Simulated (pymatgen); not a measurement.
# X-ray and neutron powder patterns of RhO₂F₆

RhO₂F₆ (space group P1̄, No. 2); a = 4.912 Å, b = 4.964 Å, c = 4.971 Å, α = 78.7°, β = 89.7° and γ = 77.8°. Both patterns were computed from this one structure by kinematic theory, for X-rays of 0.1173 Å and neutrons of 1.494 Å (nuclear scattering alone). The axis Q = 4π sin θ/λ doesn’t depend on the wavelength, so lines of the same planes stand at the same place.

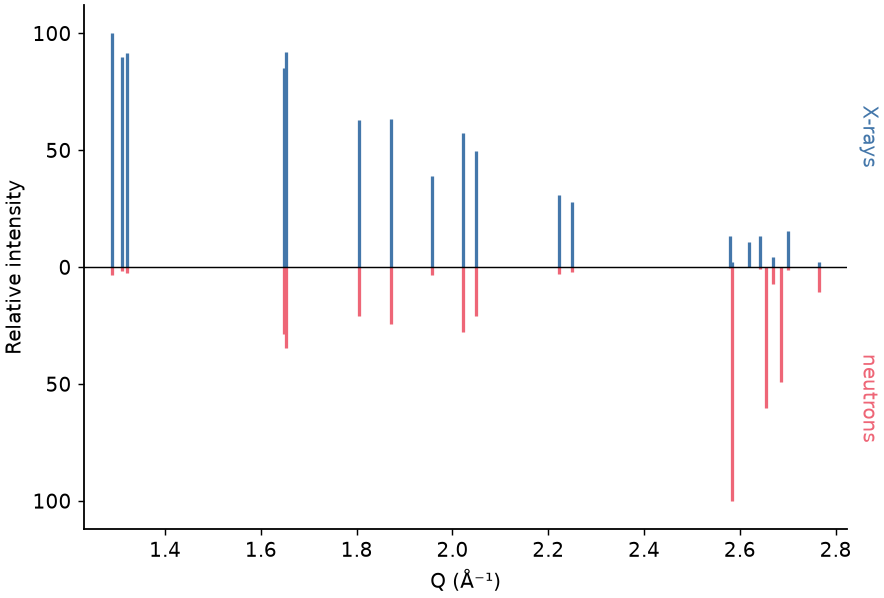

In the range that both cover, (001) (d = 4.871 Å) is the strongest line with X-rays and (11̄1) (d = 2.433 Å) with neutrons. (11̄1) goes from 2 % with X-rays to 100 % with neutrons. (001) goes from 100 % with X-rays to 3 % with neutrons. X-rays scatter from electrons, so Rh with 45 of them outweighs O with 8, and the atoms' scattering falls off towards high Q. Neutrons scatter from nuclei, without such a fall-off, and with scattering lengths that have nothing to do with the number of electrons: 5.9 fm for Rh, 5.7 fm for F and 5.8 fm for O. The X-ray pattern was computed with B factors of 0.3 to 0.7 Å², the neutron pattern with the atoms at rest. Both patterns are scaled to their strongest line in the range shown; lines under about 0.5 % are missing.

Measured cost of the runs behind these results (pymatgen, RhO2F6), all on 1 thread of Arm Neoverse V1, shared host:

| run | wall time |
| --- | --- |
| X-ray powder pattern | 2.1 s |
| neutron powder pattern | 1.7 s |
